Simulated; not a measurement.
# How TlCl refracts light

TlCl, cubic, space group Pm3̄m (No. 221), with a = 3.834 Å. The response was computed with PBE, from independent transitions between the bands, on a mesh of 6 × 6 × 6 k-points, with Gaussian lines of 0.25 eV full width. The curves follow from the dielectric function.

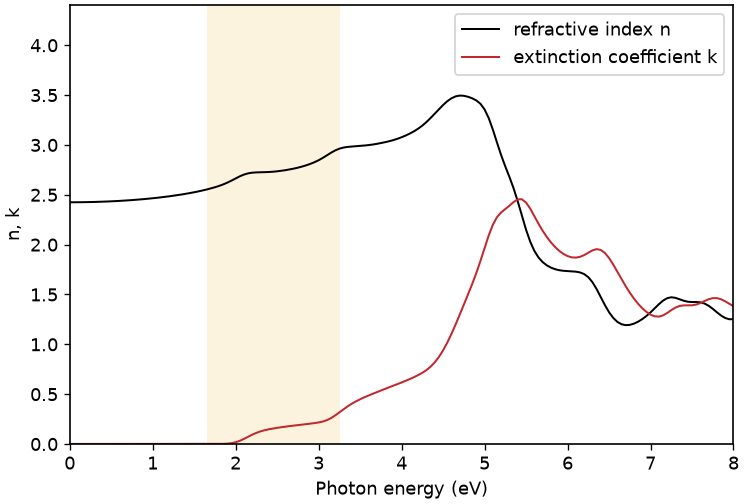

Far below the gap n is 2.42, and at 1 eV it has grown to 2.46. The smallest vertical gap on the mesh is 2.07 eV. n is largest at 4.7 eV, with 3.49. k, which sets how fast the wave dies away, is largest at 5.5 eV (2.45). Past its maximum n falls steeply while k is large: the anomalous dispersion of a strong absorption band. Visible light is shaded.

Weak waves in the curves can still stem from the k-mesh. Excitons are missing, so measured absorption is stronger near its onset. Local fields are left out too. PBE as a rule gives too small a gap, while the missing spin–orbit coupling, sizeable for Tl, as a rule widens it.

The run (SCF and optical response, PBE, TlCl, 2 atoms, k-mesh 6×6×6, cutoff 420 eV, dense mesh 6×6×6) took 2.9 s on 4 threads of Arm Neoverse V2, shared host.
